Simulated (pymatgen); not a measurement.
# How thermal motion changes the powder pattern of SiO₂

SiO₂ (space group P4₃2₁2, No. 96), with a = 7.446 Å and c = 8.584 Å. The lines were computed for Mo Kα₁ radiation (0.7093 Å) by kinematic theory, once with the atoms at rest and then with B factors that average 1.16 Å², 2.32 Å² and 4.64 Å². Each pattern is scaled to its strongest line; the right panel compares each line with its height for atoms at rest, relative to the line at the lowest angle.

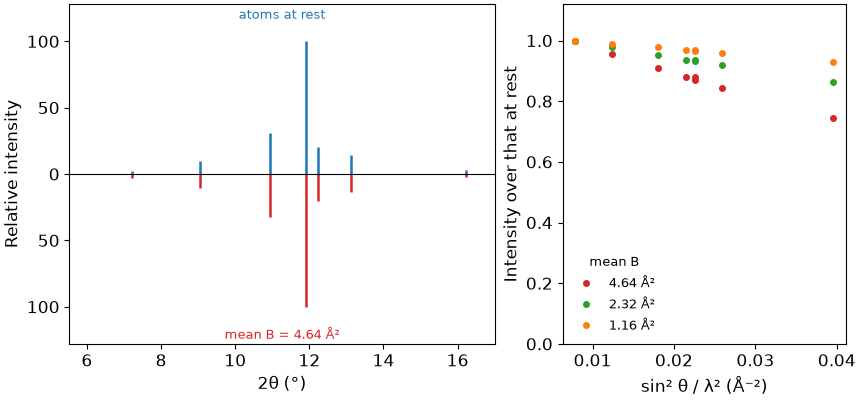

Thermal motion leaves every line where it is and weakens it by exp(−2B sin² θ/λ²), the more the higher the angle. (113) at 16.22°, the line at the highest angle that all runs share, keeps 74 % of its intensity when B averages 4.64 Å², measured against (101) at 7.23°. The formula with that mean B gives 75 %. This is not the usual form of SiO₂, which has the space group P3₁21.

Run times and hardware (pymatgen, X-ray powder pattern, SiO2): 4 runs, 2.6 to 2.8 s each, on 1 thread of Arm Neoverse N1, shared host.
